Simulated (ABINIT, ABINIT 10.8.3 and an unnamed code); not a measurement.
**MgH2 (P4_2/mnm): Bethe-Salpeter spectra with ABINIT**

Aim: the absorption spectrum of MgH2 (P4_2/mnm) with electron-hole interaction, and what each part of the kernel does.

Program: ABINIT 10.8.3 and the unnamed code. Level of theory: PBE and many-body steps on it, plane waves. Results are calculated unless marked as measured.

### Step 1. Set-up

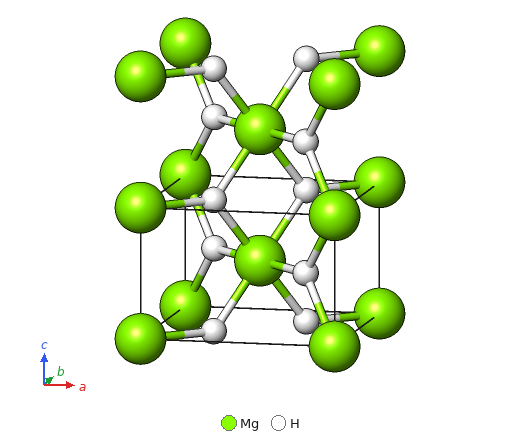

The starting structure, seen slightly off an axis (magnesium green, hydrogen white). 1×1×2 cells are drawn. Some periodic images of atoms are drawn too.

The cell and positions come from the Crystallography Open Database and are kept as given unless a step says otherwise.

### Step 2. Empty states on the mesh, 4×4×4 mesh, 105 bands

This step: ABINIT 10.8.3; DFT, PBE, plane waves, norm-conserving pseudopotentials.

The sums over transitions need many empty states on a uniform mesh; this step solves for them.

The input, run.abi:

```
acell 3*1.0 Angstrom
rprim 
  4.516800000000 0.000000000000 0.000000000000
  0.000000000000 4.516800000000 0.000000000000
  0.000000000000 0.000000000000 3.020500000000
ntypat 2
znucl 12 1
natom 6
typat 1 1 2 2 2 2
xred 
  0.000000000000 0.000000000000 0.000000000000
  0.500000000000 0.500000000000 0.500000000000
  0.306000000000 0.306000000000 0.000000000000
  0.194000000000 0.806000000000 0.500000000000
  0.694000000000 0.694000000000 0.000000000000
  0.806000000000 0.194000000000 0.500000000000
pp_dirpath "pseudos"
pseudos "Mg.upf, H.upf"
ecut 38
ngkpt 4 4 4
nshiftk 1
shiftk 0 0 0
kptopt 1
chksymbreak 0
iscf -2
irdden 1
istwfk *1
nband 105
nbdbuf 8
tolwfr 1e-09
nstep 60
prtvol 0
indata_prefix "in"
outdata_prefix "out"
tmpdata_prefix "tmp"
```

Launch:

```
$ OMP_NUM_THREADS=1 mpirun -n 8 abinit run.abi > log
```

Numbers of over 12 decimals in the logs are rounded to 6 here.

Log:

```text
.Version 10.8.3 of ABINIT. v10.8.2 released Aug 2026.

 Symmetries : space group P4_2/m n m (#136); Bravais tP (primitive tetrag.)
[... echo of the input left out ...]
== DATASET  1 ==================================================================
-   mpi_nproc: 8, omp_nthreads: 1 (-1 if OMP is not activated)

--- !DatasetInfo
iteration_state: {dtset: 1, }
dimensions: {natom: 6, nkpt: 18, mband: 105, nsppol: 1, nspinor: 1, nspden: 1, mpw: 4696, }
cutoff_energies: {ecut:  38.0, pawecutdg:  -1.0, }
[...]
2.37187    2.43689    2.46175    2.46175    2.47988    2.49335    2.50026    2.50371
   2.50371    2.50938    2.50938    2.59618    2.59622    2.60682    2.61692    2.61997
   2.63346
 prteigrs : prtvol=0 or 1, do not print more k-points.

== END DATASET(S) ==============================================================
================================================================================

 -outvars: echo values of variables after computation  --------
            nband         105
             nkpt          18
          spgroup         136
 [... the other variables as echoed above ...]

 Calculation completed.
```

Run time: 32 s. Hardware: 8 MPI ranks of Arm Neoverse V1, shared host; peak memory 0.63 GiB.

This step gave:

```
gap                                                           : 3.895 eV
k of the valence top                                          : 0.25, 0, 0
k of the conduction bottom                                    : 0.5, 0.5, 0.5
least direct gap                                              : 4.666 eV
k points computed                                             : 18
lowest point of the top converged band, above the valence top : 62.7255 eV
```

On this mesh the gap is 3.895 eV.

The density comes from a self-consistent run that is not shown.

### Step 3. Screening, 4×4×4 mesh, 97 bands, screening to 119.7 eV

The RPA dielectric matrix is built and inverted for each q.

This step: RPA screening on PBE, plane waves, norm-conserving pseudopotentials.

run.abi: that of step 2 with these lines changed.

```diff
@@ -24,10 +24,11 @@
 chksymbreak 0
-iscf -2
-irdden 1
 istwfk *1
-nband 105
-nbdbuf 8
-tolwfr 1e-09
-nstep 60
-prtvol 0
+occopt 1
+irdwfk 1
+optdriver 3
+nband 97
+ecuteps 4.4
+inclvkb 2
+awtr 1
+symchi 1
 indata_prefix "in"
```

Log:

```text
.Version 10.8.3 of ABINIT. v10.8.2 released Aug 2026.

 Symmetries : space group P4_2/m n m (#136); Bravais tP (primitive tetrag.)
[... echo of the input left out ...]
== DATASET  1 ==================================================================
-   mpi_nproc: 8, omp_nthreads: 1 (-1 if OMP is not activated)

--- !DatasetInfo
iteration_state: {dtset: 1, }
dimensions: {natom: 6, nkpt: 18, mband: 97, nsppol: 1, nspinor: 1, nspden: 1, mpw: 4696, }
cutoff_energies: {ecut:  38.0, pawecutdg:  -1.0, }
[...]
--------------------------------------------------------------------------------
[... chi0 elements left out ...]
 For q-point:  0.000010 0.000020 0.000030
  dielectric constant =   3.6542
  dielectric constant without local fields =   4.0547

  Average fulfillment of the sum rule on Im[epsilon] for q-point    1 :     52.34  [%]
[... wings left out ...]
  q-point number  2        q = ( 0.250000, 0.000000, 0.000000) [r.l.u.]
--------------------------------------------------------------------------------
[... chi0 elements left out ...]
  Average fulfillment of the sum rule on Im[epsilon] for q-point    2 :     59.57  [%]

 [... 16 further q-points ...]
```

The job ended after 52 s (8 MPI ranks; peak memory 2 GiB).

This step gave:

| Quantity | Value |
| --- | --- |
| ε∞ with local fields, on this mesh, along the program's q direction | 3.654 |
| the same without local fields | 4.055 |
| plasma frequency | 23.17 eV |
| plane waves in the screening matrix | 181 |

Local fields lower ε∞ by 10 %. On a Γ-centred mesh this coarse the value itself is usually too large, while a short band sum pulls it down.

### Step 4. Self-energy, 4×4×4 mesh, 97 bands, screening to 119.7 eV

The self-energy is evaluated for the states that the input lists, and the levels follow from it, in one-shot runs by the linearised quasiparticle equation.

This step: G0W0 on PBE, plane waves, norm-conserving pseudopotentials.

run.abi: that of step 3 with these lines changed.

```diff
@@ -27,8 +27,21 @@
 irdwfk 1
-optdriver 3
+optdriver 4
 nband 97
+gwcalctyp 0
+ecutsigx 38
+symsigma 1
+nkptgw 4
+kptgw 
+  0.2500000000 0.0000000000 0.0000000000
+  0.5000000000 0.5000000000 0.5000000000
+  0.2500000000 0.2500000000 0.5000000000
+  0.0000000000 0.0000000000 0.0000000000
+bdgw 
+  11 14
+  11 14
+  11 14
+  10 14
 ecuteps 4.4
-inclvkb 2
-awtr 1
-symchi 1
+irdscr 1
+ppmodel 1
 indata_prefix "in"
```

Log:

```text
.Version 10.8.3 of ABINIT. v10.8.2 released Aug 2026.

 Symmetries : space group P4_2/m n m (#136); Bravais tP (primitive tetrag.)
[... echo of the input left out ...]
== DATASET  1 ==================================================================
-   mpi_nproc: 8, omp_nthreads: 1 (-1 if OMP is not activated)

--- !DatasetInfo
iteration_state: {dtset: 1, }
dimensions: {natom: 6, nkpt: 18, mband: 97, nsppol: 1, nspinor: 1, nspden: 1, mpw: 4696, }
cutoff_energies: {ecut:  38.0, pawecutdg:  -1.0, }
[...]
Band     E0 <VxcDFT>   SigX SigC(E0)      Z dSigC/dE  Sig(E)    E-E0       E
[...]
13   5.207  -6.816  -2.910  -3.354   0.829  -0.206  -6.359   0.458   5.665
       14   5.547  -9.978  -5.729  -3.278   0.814  -0.228  -9.188   0.790   6.337

== END DATASET(S) ==============================================================
================================================================================

 -outvars: echo values of variables after computation  --------
           etotal      0.0000000000E+00
            nband          97
             nkpt          18
          spgroup         136
 [... the other variables as echoed above ...]

 Calculation completed.
```

Elapsed: 13 s, on 8 MPI ranks; peak memory 1.7 GiB.

Numbers from this step:

- G0W0 gap on the mesh: 5.868 eV
- starting gap on the mesh: 3.895 eV
- k of the valence top: 0.25, 0, 0
- k of the conduction bottom: 0.5, 0.5, 0.5
- least direct G0W0 gap on the computed points: 6.695 eV

The gap on the mesh goes from 3.90 eV to 5.87 eV, a correction of +1.97 eV.

The gap opens by 1.973 eV; the next steps shift the empty bands rigidly by 1.973 eV. The least direct G0W0 gap is 6.695 eV, so this shift leaves the direct transitions −0.06 eV off.

### Step 5. Excitons

Light makes an electron and a hole together. The Bethe-Salpeter equation adds their screened attraction and their exchange, in a window of bands around the gap.

This step: Bethe-Salpeter equation on PBE with a scissors shift, plane waves, norm-conserving pseudopotentials.

run.abi: that of step 4 with these lines changed.

```diff
@@ -27,21 +27,17 @@
 irdwfk 1
-optdriver 4
-nband 97
-gwcalctyp 0
-ecutsigx 38
-symsigma 1
-nkptgw 4
-kptgw 
-  0.2500000000 0.0000000000 0.0000000000
-  0.5000000000 0.5000000000 0.5000000000
-  0.2500000000 0.2500000000 0.5000000000
-  0.0000000000 0.0000000000 0.0000000000
-bdgw 
-  11 14
-  11 14
-  11 14
-  10 14
-ecuteps 4.4
+optdriver 99
+bs_calctype 1
+mbpt_sciss 1.973 eV
+bs_loband 9
+nband 18
+bs_exchange_term 1
+bs_coulomb_term 11
+bs_coupling 0
+bs_algorithm 1
+bs_freq_mesh 0 13 0.1 eV
+zcut 0.15 eV
+ecuteps 4
+ecutwfn 19
+inclvkb 2
 irdscr 1
-ppmodel 1
 indata_prefix "in"
```

Log:

```text
.Version 10.8.3 of ABINIT. v10.8.2 released Aug 2026.

 Symmetries : space group P4_2/m n m (#136); Bravais tP (primitive tetrag.)
[... echo of the input left out ...]
== DATASET  1 ==================================================================
-   mpi_nproc: 8, omp_nthreads: 1 (-1 if OMP is not activated)

--- !DatasetInfo
iteration_state: {dtset: 1, }
dimensions: {natom: 6, nkpt: 18, mband: 18, nsppol: 1, nspinor: 1, nspden: 1, mpw: 1663, }
cutoff_energies: {ecut:  19.0, pawecutdg:  -1.0, }
electrons: {nelect:   2.40000000E+01, charge:   0.00000000E+00, occopt:   1.00000000E+00, tsmear:   1.00000000E-02, }

 Exciton: Calculation of dielectric properties by solving the Bethe-Salpeter equation
 in frequency domain and reciprocal space on a transitions basis set.
 Based on a program developed by L. Reining, V. Olevano, F. Sottile,
 S. Albrecht, and G. Onida. Incorporated in ABINIT by M. Giantomassi.

.Using double precision arithmetic ; gwpc =  8

[... cell and pseudopotentials left out ...]
--------------------------------------------------------------------------------

 ==== K-mesh for the wavefunctions ====
 Number of points in the irreducible wedge :    18
[... list of points left out ...]
 Together with 16 symmetry operations and time-reversal symmetry
 yields    64 points in the full Brillouin Zone.

 ==== Q-mesh for the screening function ====
 Number of points in the irreducible wedge :    18
[... list of points left out ...]
 Together with 16 symmetry operations and time-reversal symmetry
 yields    64 points in the full Brillouin Zone.

 vcoul_init : cutoff-mode = AUXILIARY_FUNCTION
 q-points for optical limit:   1
     1)      0.000010    0.000020    0.000030
 setmesh: FFT mesh size selected  =    30x   30x   20
          total number of points  =        18000

 ==== Fundamental parameters for the solution of the Bethe-Salpeter equation: ====
 Algorithm: Direct diagonalization.
 Dimension of the v, W matrices,  npweps  = 161
 Cutoff for the wavefunctions,    npwwfn  = 1663
 Number of k-points in the IBZ,   nkibz   = 18
 Highest empty band included,     nband   = 18
 === Spin UP ===
 Number of resonant transitions          1536
 Lowest occupied state                   9
 Highest occupied state                  12
 Lowest unoccupied state                 13
 Highest unoccupied state                18
 Minimum frequency [eV]           Emin    =   0.00
 Maximum frequency [eV]           Emax    =  13.00
 Frequency step [eV]              dE      =   0.10
 Lorentzian broadening [eV]       eta     =   0.15
 RPA L0 with KS energies and KS wavefunctions
 Scissors operator energy [eV] =          1.97
 Local fields effects (v term) included
 Excitonic effects (W term) included
 Full W_GG' included
 W is read from an external SCR file
 Resonant-only calculation (Hermitian case)

 Calculating epsilon_Macro(q-->0,w), along the following directions:
 q = (  1.358469  0.000000  0.000000) [r.l.u.]
 q = (  0.000000  1.358469  0.000000) [r.l.u.]
 q = (  0.000000  0.000000  0.908443) [r.l.u.]
 q = (  1.358469  0.000000  0.000000) [r.l.u.]
 q = (  0.000000  1.358469  0.000000) [r.l.u.]
 q = (  0.000000  0.000000  0.908443) [r.l.u.]
 Number of electrons calculated from density =   23.9111; Expected =   24.0000
 average of density, n =  0.057499
 r_s =    1.6072
 omega_plasma =   23.1306 [eV]

. Writing resonant excitonic Hamiltonian on file out_BSR; file size=   0.02 [Gb].
 Direct diagonalization of the resonant excitonic Hamiltonian, Matrix size= 1536
. Using LAPACK sequential version.
 Excitonic eigenvalues in eV up to n=   32
   5.91924   5.95389   5.99775   6.00366   6.01747   6.03409   6.05654   6.05796
   6.12050   6.12551   6.12957   6.13257   6.18613   6.20148   6.20319   6.21048
   6.35776   6.38733   6.39212   6.43405   6.52836   6.53180   6.53416   6.55036
   6.55518   6.56010   6.56198   6.56719   6.56884   6.57597   6.58558   6.59102

 First excitonic eigenvalue=    5.92 [eV]
 Last  excitonic eigenvalue=   20.42 [eV]

 GW  direct gap       6.64  0.00 [eV]
 EXC direct gap       5.92  0.00 [eV]
 EXC binding energy   0.72  0.00 [eV]

 Excitonic eigenvalues up to the GW energy gap [eV]
  1 (  5.92  0.00)
  2 (  5.95  0.00)
  3 (  6.00  0.00)
  4 (  6.00  0.00)
  5 (  6.02  0.00)
  6 (  6.03  0.00)
[...]
35 (  6.60  0.00)
 36 (  6.60  0.00)
 37 (  6.60  0.00)

 Macroscopic dielectric function:
 omega [eV] <KS_RPA_nlf>  <GW_RPA_nlf>  <BSE>
   0.0000   3.8996   0.0000   3.2284   0.0000   3.6659   0.0000
   0.1000   3.9003   0.0021   3.2287   0.0009   3.6664   0.0016
   0.2000   3.9025   0.0043   3.2296   0.0019   3.6680   0.0032
   0.3000   3.9060   0.0064   3.2312   0.0028   3.6707   0.0048
   0.4000   3.9110   0.0086   3.2333   0.0037   3.6744   0.0064
   0.5000   3.9175   0.0108   3.2361   0.0047   3.6792   0.0080
   0.6000   3.9254   0.0131   3.2396   0.0056   3.6851   0.0097
   0.7000   3.9349   0.0154   3.2437   0.0066   3.6921   0.0114
   0.8000   3.9459   0.0177   3.2484   0.0076   3.7002   0.0131
   0.9000   3.9585   0.0201   3.2538   0.0086   3.7095   0.0148

 Writing KS-RPA macroscopic dielectric function without local fields to file: out_RPA_NLF_MDF
 Writing GW-RPA macroscopic dielectric function without local fields to file: out_GW_NLF_MDF
 Writing EXC Macroscopic dielectric function to file: out_EXC_MDF

== END DATASET(S) ==============================================================
================================================================================

 -outvars: echo values of variables after computation  --------
           etotal      0.0000000000E+00
            nband          18
             nkpt          18
          spgroup         136
 [... the other variables as echoed above ...]

 Calculation completed.
```

Wall time 45 s (8 MPI ranks); peak memory 1.1 GiB; 5.9 min of CPU time.

This step gave:

| Item | Value |
| --- | --- |
| direct gap of the transition levels | 6.638 eV |
| transitions in the window | 1536 |
| first strong exciton (over a fiftieth of the strongest listed) | 5.919 eV |
| lowest state | 5.919 eV |
| binding of the lowest state below the direct gap | 0.7191 eV |
| Coulomb term of one mesh cell | 0.7083 eV |

The binding is 1.0 times the screened Coulomb term of one mesh cell (0.71 eV), so it is not shown settled.

The lowest state lies at 5.919 eV, 0.719 eV under the direct gap.

Lines within 3 meV are set at the lowest of them, and the highest group, which the list may cut short, is left out; lines within 3 meV are set at the lowest of them, and the highest group, which the list may cut short, is left out. Exciton lines, with heights relative to the strongest:

| position (eV) | lines merged | oscillator strength, relative |
| --- | --- | --- |
| 5.919 | 1 | 100 |
| 5.954 | 1 | 99 |
| 5.998 | 1 | 29 |
| 6.004 | 1 | 13 |
| 6.018 | 1 | 10 |
| 6.034 | 1 | 4.3 |
| 6.056 | 2 | 2.0 |
| 6.120 | 1 | 36 |
| 6.125 | 1 | 46 |
| 6.130 | 1 | 11 |
| 6.133 | 1 | 0.1 |
| 6.186 | 1 | 18 |

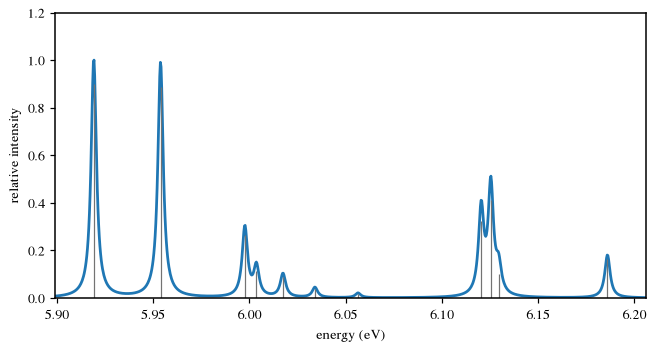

The exciton spectrum, broadened with Lorentzians of width 0.0033 eV; bars mark the lines.

The ε₂ has structure finer than the step of the table below, so its rows give means over 1 eV, whole bins alone (the curve runs from 0 to 13 eV). Peaks (eV: height): BSE 6.8: 24.9; no electron-hole interaction 7.8: 13.9; Kohn-Sham, no shift 5.8: 13.4.

Mean over the three Cartesian directions of q; broadening 0.15 eV; transition window only. Limits: finite bands, cutoff and mesh; coarse k mesh; exciton not shown settled in the k mesh. The ε₂ by photon energy; means over each step:

| photon energy (eV) | BSE | no electron-hole interaction | Kohn-Sham, no shift |
| --- | --- | --- | --- |
| 1 | 0.0168 | 0.00967 | 0.0229 |
| 2 | 0.0385 | 0.0213 | 0.0554 |
| 3 | 0.0749 | 0.0379 | 0.122 |
| 4 | 0.157 | 0.0668 | 0.461 |
| 5 | 0.499 | 0.133 | 2.96 |
| 6 | 5.24 | 0.502 | 10.9 |
| 7 | 12.8 | 3.05 | 6.04 |
| 8 | 4.82 | 11.0 | 3.86 |
| 9 | 2.64 | 5.93 | 2.31 |
| 10 | 1.63 | 3.80 | 1.73 |
| 11 | 0.987 | 2.29 | 0.688 |
| 12 | 0.500 | 1.71 | 0.589 |

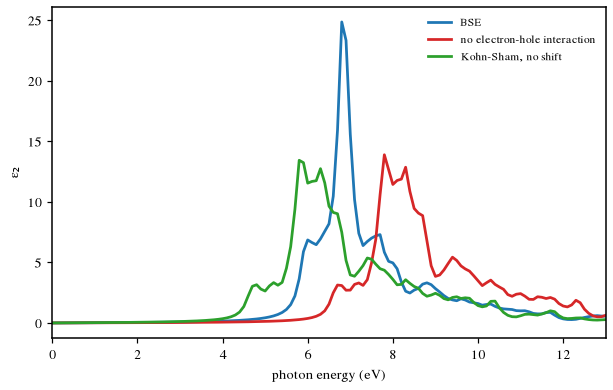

ε₂, plotted against photon energy.

### Step 6. Triplet (no exchange term)

run.abi: that of step 5 with these lines changed.

```diff
@@ -31,4 +31,4 @@
 bs_loband 9
-nband 18
-bs_exchange_term 1
+nband 16
+bs_exchange_term 0
 bs_coulomb_term 11
@@ -36,3 +36,3 @@
 bs_algorithm 1
-bs_freq_mesh 0 13 0.1 eV
+bs_freq_mesh 0 11 0.1 eV
 zcut 0.15 eV
```

Log:

```text
.Version 10.8.3 of ABINIT. v10.8.2 released Aug 2026.

 Symmetries : space group P4_2/m n m (#136); Bravais tP (primitive tetrag.)
[... echo of the input left out ...]
== DATASET  1 ==================================================================
-   mpi_nproc: 8, omp_nthreads: 1 (-1 if OMP is not activated)

--- !DatasetInfo
iteration_state: {dtset: 1, }
dimensions: {natom: 6, nkpt: 18, mband: 16, nsppol: 1, nspinor: 1, nspden: 1, mpw: 1663, }
cutoff_energies: {ecut:  19.0, pawecutdg:  -1.0, }
electrons: {nelect:   2.40000000E+01, charge:   0.00000000E+00, occopt:   1.00000000E+00, tsmear:   1.00000000E-02, }

 Exciton: Calculation of dielectric properties by solving the Bethe-Salpeter equation
 in frequency domain and reciprocal space on a transitions basis set.
 Based on a program developed by L. Reining, V. Olevano, F. Sottile,
 S. Albrecht, and G. Onida. Incorporated in ABINIT by M. Giantomassi.

.Using double precision arithmetic ; gwpc =  8

[... cell and pseudopotentials left out ...]
--------------------------------------------------------------------------------

 ==== K-mesh for the wavefunctions ====
 Number of points in the irreducible wedge :    18
[... list of points left out ...]
 Together with 16 symmetry operations and time-reversal symmetry
 yields    64 points in the full Brillouin Zone.

 ==== Q-mesh for the screening function ====
 Number of points in the irreducible wedge :    18
[... list of points left out ...]
 Together with 16 symmetry operations and time-reversal symmetry
 yields    64 points in the full Brillouin Zone.

 vcoul_init : cutoff-mode = AUXILIARY_FUNCTION
 q-points for optical limit:   1
     1)      0.000010    0.000020    0.000030
 setmesh: FFT mesh size selected  =    30x   30x   20
[...]
average of density, n =  0.057499
 r_s =    1.6072
 omega_plasma =   23.1306 [eV]

. Writing resonant excitonic Hamiltonian on file out_BSR; file size=   0.01 [Gb].
 Direct diagonalization of the resonant excitonic Hamiltonian, Matrix size= 1024
. Using LAPACK sequential version.
 Excitonic eigenvalues in eV up to n=   32
   5.83611   5.87563   5.94781   5.96757   5.97506   5.97906   5.98464   6.02744
   6.09116   6.09776   6.12580   6.12966   6.17453   6.18755   6.18969   6.19965
   6.31734   6.33643   6.35401   6.37280   6.50516   6.50925   6.51850   6.52448
   6.53502   6.53735   6.53837   6.54969   6.55168   6.55435   6.56389   6.56790

 First excitonic eigenvalue=    5.84 [eV]
 Last  excitonic eigenvalue=   17.46 [eV]

 GW  direct gap       6.64  0.00 [eV]
 EXC direct gap       5.84  0.00 [eV]
 EXC binding energy   0.80  0.00 [eV]

 Excitonic eigenvalues up to the GW energy gap [eV]
  1 (  5.84  0.00)
  2 (  5.88  0.00)
  3 (  5.95  0.00)
[...]
36 (  6.59  0.00)
 37 (  6.60  0.00)

 Macroscopic dielectric function:
 omega [eV] <KS_RPA_nlf>  <GW_RPA_nlf>  <BSE>
   0.0000   3.7423   0.0000   3.0964   0.0000   3.6206   0.0000
   0.1000   3.7430   0.0021   3.0967   0.0009   3.6212   0.0017
   0.2000   3.7451   0.0042   3.0976   0.0018   3.6229   0.0035
[...]
0.8000   3.7876   0.0173   3.1158   0.0074   3.6584   0.0144
   0.9000   3.7999   0.0197   3.1211   0.0083   3.6686   0.0163

 Writing KS-RPA macroscopic dielectric function without local fields to file: out_RPA_NLF_MDF
 Writing GW-RPA macroscopic dielectric function without local fields to file: out_GW_NLF_MDF
 Writing EXC Macroscopic dielectric function to file: out_EXC_MDF

== END DATASET(S) ==============================================================
================================================================================

 -outvars: echo values of variables after computation  --------
           etotal      0.0000000000E+00
            nband          16
             nkpt          18
          spgroup         136
 [... the other variables as echoed above ...]

 Calculation completed.
```

Elapsed: 19 s, on 8 MPI ranks; peak memory 0.98 GiB; 2.5 min of CPU time.

The lowest triplet lies at 5.836 eV; without spin-orbit coupling triplets are dark, so no spectrum is read.

(Continued in part 2 of 3.)

[Paths, hosts, dates, memory and timing lines, banners, echoed tables and standing remarks are left out of the program output.]

[Logs are printed without paths, hosts, clocks, repeated set-up lines and the standing remarks that a program may print on its own settings, such as how far it seeks lower states.]

[Runs of the session that timed out or met a known fault of the program may be left out.]

[Hosts, paths, dates, database ids (printed as entryN), source tags and the programs' standing remarks are cut or masked in the printed files.]

[G0W0 gaps are taken among the corrected bands and points alone; a level outside them can change the order at an edge.]

[Where the unnamed code stands beside ABINIT at settings called matched, ABINIT's density can come from a denser mesh and the files from another edition; pairs whose starting gaps differed by over 0.03 eV were left out, so agreement reads better than it is.]
